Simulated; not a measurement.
# BaTiO3 (R3m): the volume at zero pressure, part 2 of 4

Where does the pressure of BaTiO3 (R3m) vanish?

DFT r²SCAN, scalar-relativistic, plane waves, PAW.

## (3) Another level, run 2

The input, input.yaml:

```yaml
crystal:
  lattice:
    - [2.8609742253, 1.6517842391, 2.3530626564]
    - [-2.8609742253, 1.6517842391, 2.3530626564]
    - [0.0, -3.3035684783, 2.3530626563]
  atoms:
    - { symbol: Ba, position: [-0.0050494162, -0.0050494162, -0.0050494162] }
    - { symbol: Ti, position: [0.480822761, 0.480822761, 0.480822761] }
    - { symbol: O, position: [0.5110121291, 0.5110121291, 0.021402397] }
    - { symbol: O, position: [0.021402397, 0.5110121291, 0.5110121291] }
    - { symbol: O, position: [0.5110121291, 0.021402397, 0.5110121291] }
basis:
  ecutwfc: 500
  ecutrho_ratio: 4
kpoints:
  mp_grid: { grid: [6, 6, 6] }
hamiltonian:
  xc: r2scan
scf:
  occupations: { method: gaussian, width: 0.05 }
output:
  forces: true
  stress: true
  eigenvalues: true
relax:
  f_tol: 0.02
  max_steps: 40
  cell: { stress_tol: 0.2, fix: [volume] }
```

Run with:

```
$ dft run input.yaml --threads 2 --pin off --max-ram 5120MiB --backend cpu --events-out ev --progress --plain --runs-dir out
```

Log:

```text
Warning: RAYON_NUM_THREADS=2 ignored (pool sized by the plan → 2); use --threads N
Engine: dft, aarch64-unknown-linux-gnu
Pseudopotentials: kind: paw
Pseudopotential: Ba, paw, valence charge 10, recommended cutoff 500 eV (meta_gga), Ba.paw
Pseudopotential: Ti, paw, valence charge 12, recommended cutoff 500 eV (meta_gga), Ti.paw
Pseudopotential: O, paw, valence charge 6, recommended cutoff 500 eV (meta_gga), O.paw
Functional definition: r2SCAN
  parameter k0 = 0.174
  parameter k1 = 0.065
  parameter a1 = 4.9479
  exchange = r2scan_x(k0 = k0, k1 = k1, a1 = a1)
  correlation = r2scan_c
Crystal: 5 atoms, lattice volume = 66.719 Å³
Basis set: ecut = 500 eV, 1743 PW (Γ), exchange–correlation on 120×120×120 points (64 copies of the dense FFT grid, shifted against one another)
Bands: 25, of which v1, the nominal top of the filled ones, is band 20 counted from 1 (19 counted from 0)
Symmetry: 6 space group operations
Space group: R3m (ITA 160), of the structure as read, at distance tolerance 4.1e-5 Å
k-points: 32 of 216 (time reversal used)
Non-local potential: Ba, projectors of the file, l = 0: 3, l = 1: 2, l = 2: 2, l = 3: 2
Non-local potential: Ti, projectors of the file, l = 0: 3, l = 1: 2, l = 2: 3, l = 3: 1
Non-local potential: O, projectors of the file, l = 0: 2, l = 1: 2, l = 2: 1
PAW form: soft (Blöchl's): semilocal exchange-correlation on the pseudo side does not see the compensation charge
PAW frozen core: Ba, regenerated for the run's functional (the file was generated under x = pbe(κ = 0.804, μ = 0.2195149727645171), c = pbe(β = 0.06672455060314922))
PAW frozen core: Ti, regenerated for the run's functional (the file was generated under x = pbe(κ = 0.804, μ = 0.2195149727645171), c = pbe(β = 0.06672455060314922))
PAW frozen core: O, regenerated for the run's functional (the file was generated under x = pbe(κ = 0.804, μ = 0.2195149727645171), c = pbe(β = 0.06672455060314922))
PAW one-centre angular grid: Ba, 302 points (default); XC on 160 Gauss nodes
PAW one-centre angular grid: Ti, 590 points (default); XC on 160 Gauss nodes
PAW one-centre angular grid: O, 302 points (default); XC on 160 Gauss nodes
Initial density: superposition of atomic densities (neutral atoms: chi_scale 0, normalization atom), corrected by the library's trained network
Initial wavefunctions: pseudopotential atomic-orbital guess
Functional: x = r2scan, c = r2scan; τ floored in thin density (d = 2e-4 eV/Å³)
SCF iter   1: F=—  HF=-10183.734708 eV  |F-HF|=—  |Δ(HF+E_count)|=         —  Δρ=2.08e-2  dr2=3.67e-1  dr2_τ=2.37e-1  ethr=1.77e-3  ⟨swp⟩=6.2  Hψ=4047  notcnv=0
preconditioner: auto → Resta (q_TF=auto, 2.505 Å⁻¹)  ε∞=4.9  [insulator: Δε(μ)=3.423 eV  Ē_g=13.102 eV  σ=0.050 eV  W_gap=1.00  n_scr=18 (ndim 8)  ℏωp=25.7 eV  f_vac=0.000  D(μ)=0.00/eV (n_scr^D=0)  ε∞_Penn≈4.9]
SCF iter   2: F=—  HF=-10183.832541 eV  |F-HF|=—  |Δ(HF+E_count)|=   9.78e-2  Δρ=1.14e-2  dr2=5.64e-2  dr2_τ=2.10e-2  ethr=9.16e-4  ⟨swp⟩=3.4  Hψ=1754  notcnv=0  defer=32
SCF iter   3: F=—  HF=-10183.824686 eV  |F-HF|=—  |Δ(HF+E_count)|=   7.86e-3  Δρ=3.54e-3  dr2=5.79e-3  dr2_τ=4.25e-4  ethr=1.41e-4  ⟨swp⟩=2.0  Hψ=1184  notcnv=0  defer=32
SCF iter   4: F=—  HF=-10183.823895 eV  |F-HF|=—  |Δ(HF+E_count)|=   7.91e-4  Δρ=1.51e-3  dr2=1.08e-3  dr2_τ=1.69e-4  ethr=1.45e-5  ⟨swp⟩=2.0  Hψ=1408  notcnv=0  defer=32
SCF iter   5: F=—  HF=-10183.823749 eV  |F-HF|=—  |Δ(HF+E_count)|=   1.46e-4  Δρ=3.31e-4  dr2=5.58e-5  dr2_τ=4.49e-6  ethr=2.70e-6  ⟨swp⟩=2.7  Hψ=1203  notcnv=0  defer=32
SCF iter   6: F=—  HF=-10183.823752 eV  |F-HF|=—  |Δ(HF+E_count)|=   3.25e-6  Δρ=8.47e-5  dr2=5.77e-6  dr2_τ=3.39e-7  ethr=1.39e-7  ⟨swp⟩=2.4  Hψ=1251  notcnv=0  defer=32
SCF iter   7: F=-10183.823752 eV  HF=-10183.823752 eV  |F-HF|=1.99e-8  |Δ(HF+E_count)|=   5.74e-7  Δρ=6.86e-6  dr2=1.76e-8  dr2_τ=6.22e-9  ethr=2.50e-10  ⟨swp⟩=9.2  Hψ=4440  notcnv=0
SCF 1 converged in 7 iterations: F = -10183.823752 eV  dr2 = 1.76e-8
relax step   1: F+E_penalty+E_count = -10183.82375153 eV  Δ(F+E_penalty+E_count) = +0.000e0 eV  max|allowed force component| = 1.004e-1 eV/Å  Δτ_max = 0.0000 Å  P = -2.945 GPa  Ω = 66.719 Å³  fix = [volume]  reactions: volume -2.945 GPa  (7 SCF iters, dr2 threshold 1.00e-7 eV, accepted)
Initial density: handed on by an earlier stage of this run
Initial wavefunctions: those handed on with the density
iter 1 solved again at ethr=5.54e-7 eV; its pass at ethr=3.10e-3 eV (dr2=2.22e-4 eV) is discarded
SCF iter   1: F=—  HF=-10183.823983 eV  |F-HF|=—  |Δ(HF+E_count)|=         —  Δρ=6.30e-4  dr2=2.29e-4  dr2_τ=5.42e-3  ethr=5.54e-7  ⟨swp⟩=2.0  Hψ=3706  notcnv=0
preconditioner: auto → Resta (q_TF=auto, 2.505 Å⁻¹)  ε∞=5.1  [insulator: Δε(μ)=2.959 eV  Ē_g=12.724 eV  σ=0.050 eV  W_gap=1.00  n_scr=18 (ndim 8)  ℏωp=25.7 eV  f_vac=0.000  D(μ)=0.00/eV (n_scr^D=0)  ε∞_Penn≈5.1]
SCF iter   2: F=—  HF=-10183.824381 eV  |F-HF|=—  |Δ(HF+E_count)|=   3.97e-4  Δρ=3.21e-4  dr2=7.20e-5  dr2_τ=6.92e-6  ethr=5.54e-7  ⟨swp⟩=2.0  Hψ=1312  notcnv=0
SCF iter   3: F=—  HF=-10183.824374 eV  |F-HF|=—  |Δ(HF+E_count)|=   6.77e-6  Δρ=2.22e-4  dr2=3.77e-5  dr2_τ=4.23e-6  ethr=1.80e-7  ⟨swp⟩=2.0  Hψ=1108  notcnv=0
SCF iter   4: F=—  HF=-10183.824369 eV  |F-HF|=—  |Δ(HF+E_count)|=   5.33e-6  Δρ=5.04e-5  dr2=1.60e-6  dr2_τ=3.37e-7  ethr=9.43e-8  ⟨swp⟩=2.8  Hψ=1280  notcnv=0
SCF iter   5: F=-10183.824369 eV  HF=-10183.824369 eV  |F-HF|=1.22e-7  |Δ(HF+E_count)|=   6.03e-7  Δρ=2.17e-5  dr2=1.86e-7  dr2_τ=2.21e-8  ethr=1.25e-9  ⟨swp⟩=5.0  Hψ=3653  notcnv=0
SCF 2 converged in 5 iterations: F = -10183.824369 eV  dr2 = 1.86e-7
relax step   2: F+E_penalty+E_count = -10183.82436944 eV  Δ(F+E_penalty+E_count) = -6.179e-4 eV  max|allowed force component| = 7.625e-2 eV/Å  Δτ_max = 0.0063 Å  P = -2.800 GPa  Ω = 66.719 Å³  energy of the carried Pulay correction = +3.675e-17 eV  fix = [volume]  reactions: volume -2.800 GPa  (5 SCF iters, dr2 threshold 5.00e-7 eV, accepted)
iter 1 solved again at ethr=4.07e-8 eV; its pass at ethr=3.10e-3 eV (dr2=1.63e-5 eV) is discarded
SCF iter   1: F=—  HF=-10183.824444 eV  |F-HF|=—  |Δ(HF+E_count)|=         —  Δρ=1.94e-4  dr2=1.70e-5  dr2_τ=3.12e-4  ethr=4.07e-8  ⟨swp⟩=2.0  Hψ=4079  notcnv=0
preconditioner: auto → Resta (q_TF=auto, 2.505 Å⁻¹)  ε∞=5.1  [insulator: Δε(μ)=2.973 eV  Ē_g=12.732 eV  σ=0.050 eV  W_gap=1.00  n_scr=18 (ndim 8)  ℏωp=25.7 eV  f_vac=0.000  D(μ)=0.00/eV (n_scr^D=0)  ε∞_Penn≈5.1]
SCF iter   2: F=—  HF=-10183.824514 eV  |F-HF|=—  |Δ(HF+E_count)|=   6.95e-5  Δρ=1.06e-4  dr2=5.65e-6  dr2_τ=6.82e-7  ethr=4.07e-8  ⟨swp⟩=2.0  Hψ=1440  notcnv=0
SCF iter   3: F=—  HF=-10183.824513 eV  |F-HF|=—  |Δ(HF+E_count)|=   6.23e-7  Δρ=5.75e-5  dr2=1.73e-6  dr2_τ=2.48e-7  ethr=1.41e-8  ⟨swp⟩=2.2  Hψ=1118  notcnv=0
SCF iter   4: F=-10183.824513 eV  HF=-10183.824513 eV  |F-HF|=2.63e-8  |Δ(HF+E_count)|=   1.93e-7  Δρ=1.20e-5  dr2=8.80e-8  dr2_τ=1.24e-8  ethr=9.08e-10  ⟨swp⟩=3.0  Hψ=3062  notcnv=0
SCF 3 converged in 4 iterations: F = -10183.824513 eV  dr2 = 8.80e-8
relax step   3: F+E_penalty+E_count = -10183.82451296 eV  Δ(F+E_penalty+E_count) = -1.435e-4 eV  max|allowed force component| = 6.108e-2 eV/Å  Δτ_max = 0.0014 Å  P = -2.761 GPa  Ω = 66.719 Å³  energy of the carried Pulay correction = +9.187e-18 eV  fix = [volume]  reactions: volume -2.761 GPa  (4 SCF iters, dr2 threshold 3.63e-7 eV, accepted)
iter 1 solved again at ethr=5.30e-7 eV; its pass at ethr=3.10e-3 eV (dr2=2.12e-4 eV) is discarded
SCF iter   1: F=—  HF=-10183.824339 eV  |F-HF|=—  |Δ(HF+E_count)|=         —  Δρ=5.84e-4  dr2=2.15e-4  dr2_τ=1.46e-3  ethr=5.30e-7  ⟨swp⟩=1.2  Hψ=3392  notcnv=0
preconditioner: auto → Resta (q_TF=auto, 2.505 Å⁻¹)  ε∞=5.1  [insulator: Δε(μ)=2.999 eV  Ē_g=12.742 eV  σ=0.050 eV  W_gap=1.00  n_scr=18 (ndim 8)  ℏωp=25.7 eV  f_vac=0.000  D(μ)=0.00/eV (n_scr^D=0)  ε∞_Penn≈5.1]
SCF iter   2: F=—  HF=-10183.824716 eV  |F-HF|=—  |Δ(HF+E_count)|=   3.77e-4  Δρ=3.30e-4  dr2=5.40e-5  dr2_τ=8.64e-6  ethr=5.30e-7  ⟨swp⟩=2.0  Hψ=1330  notcnv=0
SCF iter   3: F=—  HF=-10183.824708 eV  |F-HF|=—  |Δ(HF+E_count)|=   7.68e-6  Δρ=1.52e-4  dr2=1.08e-5  dr2_τ=1.47e-6  ethr=1.35e-7  ⟨swp⟩=2.1  Hψ=1105  notcnv=0
SCF iter   4: F=—  HF=-10183.824708 eV  |F-HF|=—  |Δ(HF+E_count)|=   4.56e-7  Δρ=7.00e-5  dr2=2.31e-6  dr2_τ=1.66e-7  ethr=2.69e-8  ⟨swp⟩=1.0  Hψ=814  notcnv=0
SCF iter   5: F=-10183.824708 eV  HF=-10183.824708 eV  |F-HF|=2.18e-8  |Δ(HF+E_count)|=   5.92e-8  Δρ=1.85e-5  dr2=1.66e-7  dr2_τ=1.07e-8  ethr=5.83e-10  ⟨swp⟩=3.0  Hψ=3517  notcnv=0
SCF 4 converged in 5 iterations: F = -10183.824708 eV  dr2 = 1.66e-7
relax step   4: F+E_penalty+E_count = -10183.82470787 eV  Δ(F+E_penalty+E_count) = -1.949e-4 eV  max|allowed force component| = 1.421e-2 eV/Å  Δτ_max = 0.0038 Å  P = -2.586 GPa  Ω = 66.719 Å³  energy of the carried Pulay correction = +9.187e-18 eV  fix = [volume]  reactions: volume -2.586 GPa  (5 SCF iters, dr2 threshold 2.33e-7 eV, accepted)
Initial wavefunctions: pseudopotential atomic-orbital guess (no wavefunctions were taken with the density)
iter 1 solved again at ethr=3.14e-8 eV; its pass at ethr=3.10e-3 eV (dr2=1.26e-5 eV) is discarded
SCF iter   1: F=—  HF=-10183.824705 eV  |F-HF|=—  |Δ(HF+E_count)|=         —  Δρ=1.86e-5  dr2=1.67e-7  dr2_τ=1.08e-8  ethr=3.14e-8  ⟨swp⟩=3.0  Hψ=6489  notcnv=0
preconditioner: auto → Resta (q_TF=auto, 2.505 Å⁻¹)  ε∞=5.1  [insulator: Δε(μ)=3.007 eV  Ē_g=12.751 eV  σ=0.050 eV  W_gap=1.00  n_scr=18 (ndim 8)  ℏωp=25.7 eV  f_vac=0.000  D(μ)=0.00/eV (n_scr^D=0)  ε∞_Penn≈5.1]
SCF iter   2: F=—  HF=-10183.824708 eV  |F-HF|=—  |Δ(HF+E_count)|=   3.02e-6  Δρ=1.13e-5  dr2=6.48e-8  dr2_τ=5.36e-9  ethr=4.16e-10  ⟨swp⟩=1.1  Hψ=819  notcnv=0
SCF iter   3: F=—  HF=-10183.824708 eV  |F-HF|=—  |Δ(HF+E_count)|=   2.93e-8  Δρ=9.13e-6  dr2=5.38e-8  dr2_τ=5.82e-9  ethr=1.62e-10  ⟨swp⟩=2.0  Hψ=1253  notcnv=0
SCF iter   4: F=-10183.824708 eV  HF=-10183.824708 eV  |F-HF|=4.37e-11  |Δ(HF+E_count)|=   4.96e-9  Δρ=8.84e-7  dr2=4.57e-10  dr2_τ=7.06e-11  ethr=2.00e-12  ⟨swp⟩=4.3  Hψ=3850  notcnv=0
SCF 5 converged in 4 iterations: F = -10183.824708 eV  dr2 = 4.57e-10
relax step   5: F+E_penalty+E_count = -10183.82470791 eV  Δ(F+E_penalty+E_count) = -3.388e-8 eV  max|allowed force component| = 1.422e-2 eV/Å  Δτ_max = 0.0000 Å  P = -2.586 GPa  Ω = 66.719 Å³  fix = [volume]  reactions: volume -2.586 GPa  stress off target by 6.30e-2 GPa on what of the cell is left free  SCF on the basis re-selected at this cell (its energy is not comparable with the rows above)  (4 SCF iters)
basis re-selected at this cell: Δ(F+E_penalty+E_count) = -3.388e-8 eV, ΔP = +0.001 GPa vs the last step (what re-selecting the basis moved, of the pressure what is left beyond the Pulay correction that the steps carried, after the strain that the cell walked since its last selection, with what the two solves' SCF thresholds leave and, on support functions, any second-order correction that the steps lacked; it is no measure of the basis error at this ecutwfc). This SCF's stress stands 6.30e-2 GPa from its target on what of the cell is left free (relax.cell.stress_tol is 2.00e-1 GPa) and its largest allowed force component is 1.42e-2 eV/Å (relax.f_tol is 2.00e-2 eV/Å): within both
SCF converged after 4 iterations
Free energy (F): -10183.824708 eV
Harris-Foulkes:  -10183.824708 eV  (|F-HF|=4.37e-11)
Internal energy: -10183.824708 eV  (E = F + TS)
E sigma→0 (E₀):  -10183.824708 eV
Fermi energy:    10.862091 eV
--- Per-component energies (eV) ---
  E_band       = -195.011258
  E_kinetic    = 972.343481
  E_local      = -2178.802520  (includes V_loc(G=0)·N_el)
  E_nonlocal   = 199.855713
  E_hartree    = 849.748681
  E_xc         = -474.652089
  E_vxc        = -603.552541  (∫ρ·V_xc dr)
  E_paw        = -6785.170630  (= ΣΔE_a)
  E_vpaw       = -321.301943  (= ΣTr[D̂ρ^β])
  E_aug_tail   = 0.003113  (compensation charges beyond the density's cutoff)
  E_vtau       = 36.945786  (kinetic-family band-sum trace: ∫τ·v_τ [+ j·A + Jᵃ·Aᵃ] dr)
  E_ewald      = -2766.871593
  E_core_change = -0.278864  (= ΣΔE_core)
  E_smearing   = -0.000000  (= −TS)
  E_closure    = 0.000000  (closes the sum)
  Σ components = -10183.824708   (vs F -10183.824708, Δ=0.00e0)
--- Forces (eV/Å), atoms counted from 1 ---
  atom   1  Ba    -0.00000000    -0.00000000     0.00138063
  atom   2  Ti    -0.00000000     0.00000000    -0.00922702
  atom   3  O     -0.00000000    -0.01422441     0.00259330
  atom   4  O      0.01231870     0.00711220     0.00259330
  atom   5  O     -0.01231870     0.00711220     0.00259330
  max |Σ_I F_I| component: 6.65e-5 eV/Å
--- Stress (GPa, compression-positive) ---
       -2.617230      -0.000000      -0.000000
       -0.000000      -2.617230      -0.000000
       -0.000000      -0.000000      -2.522682
  P = ⅓ Tr σ = -2.5857 GPa (-25.857 kbar)
--- Band table (eV; the first three rows and the last of 32) ---
  k-point 0: bands = ["-49.1109", "-24.3072", "-24.3072", "-24.3057", "-16.0312", "-8.2856", "-7.6597", "-7.6597", "-0.7944", "-0.7922", "-0.7922", "7.1488", "7.1488", "7.1571", "7.9739", "7.9739", "8.3212", "8.7113", "8.8422", "8.8422", "12.3659", "12.3659", "12.5391", "14.2715", "14.2715"]
  k-point 1: bands = ["-49.1107", "-24.3187", "-24.3068", "-24.3056", "-16.0052", "-8.2959", "-7.6528", "-7.6383", "-0.7584", "-0.7581", "-0.7126", "6.7160", "7.0886", "7.1077", "7.7504", "7.7674", "8.1707", "8.3548", "8.7490", "8.8185", "12.3864", "12.6673", "12.6919", "14.2678", "14.8480"]
  k-point 2: bands = ["-49.1104", "-24.3424", "-24.3059", "-24.3048", "-15.9522", "-8.3853", "-7.6389", "-7.5143", "-0.6887", "-0.6833", "-0.5544", "5.9250", "6.9033", "6.9210", "7.4597", "7.4610", "7.8797", "7.9760", "8.4973", "8.5650", "12.4686", "13.1803", "13.3257", "14.2501", "15.5504"]
  k-point 31: bands = ["-49.1087", "-24.3499", "-24.3499", "-24.3478", "-15.7992", "-7.4996", "-7.4782", "-7.4782", "-1.4177", "-1.4177", "-1.4055", "5.1441", "5.8170", "5.8170", "7.0033", "7.0033", "7.0677", "9.3283", "9.3283", "9.3589", "13.9558", "14.1803", "14.1803", "16.4666", "16.4666"]
--- Relaxed structure (4 steps of the walk, 4 accepted, 1 SCFs on fresh bases) ---
  F+E_penalty+E_count = -10183.82470791 eV   max|allowed force component| = 1.422e-2 eV/Å   (the final SCF, on the basis selected at the relaxed cell)
  cell:  # Å, volume = 66.7194 Å³
    - [2.8609833153592783, 1.6517894872292982, 2.353047703898877]
    - [-2.8609833153592783, 1.6517894872292982, 2.353047703898877]
    - [-1.577323846707831e-33, -3.3035789745798234, 2.353047703813778]
  atoms:
    - { symbol: Ba, position: [-0.004793428051610215, -0.004793428051610215, -0.004793428051610215] }
    - { symbol: Ti, position: [0.4804398909061557, 0.4804398909061557, 0.4804398909061557] }
    - { symbol: O, position: [0.5105683720872426, 0.5105683720872426, 0.022416792970969657] }
    - { symbol: O, position: [0.022416792970969768, 0.5105683720872427, 0.5105683720872427] }
    - { symbol: O, position: [0.5105683720872427, 0.022416792970969768, 0.5105683720872427] }
```

Wall time 29 s (2 threads of Arm Neoverse V2, shared host); peak memory 0.46 GiB.

How the relaxation went:

```csv
step,energy from step 1 (meV/atom),largest force component (eV/Å),pressure (GPa),volume (Å³/atom)
1,0.0,0.100,-2.95,13.344
2,-0.1,0.076,-2.80,13.344
3,-0.2,0.061,-2.76,13.344
4,-0.2,0.014,-2.59,13.344
5,-0.2,0.014,-2.59,13.344
```

Step 1 is the start. Step 5 repeats the geometry before it on a plane-wave basis chosen anew for the final cell, which leaves the energy as it was.

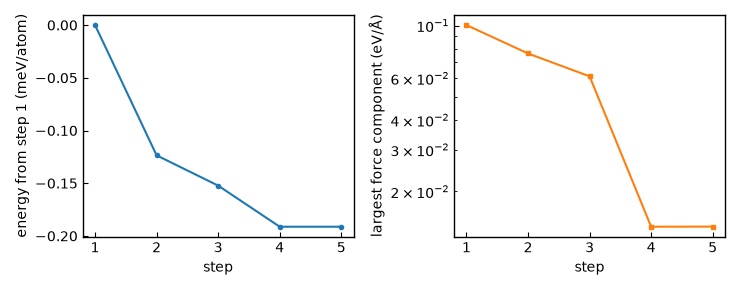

Energy (left) and largest force (right) by step.

Read off: volume 13.344 Å³/atom, pressure -2.59 GPa, gap on the mesh 3.01 eV.

[end of part 2 of 4]
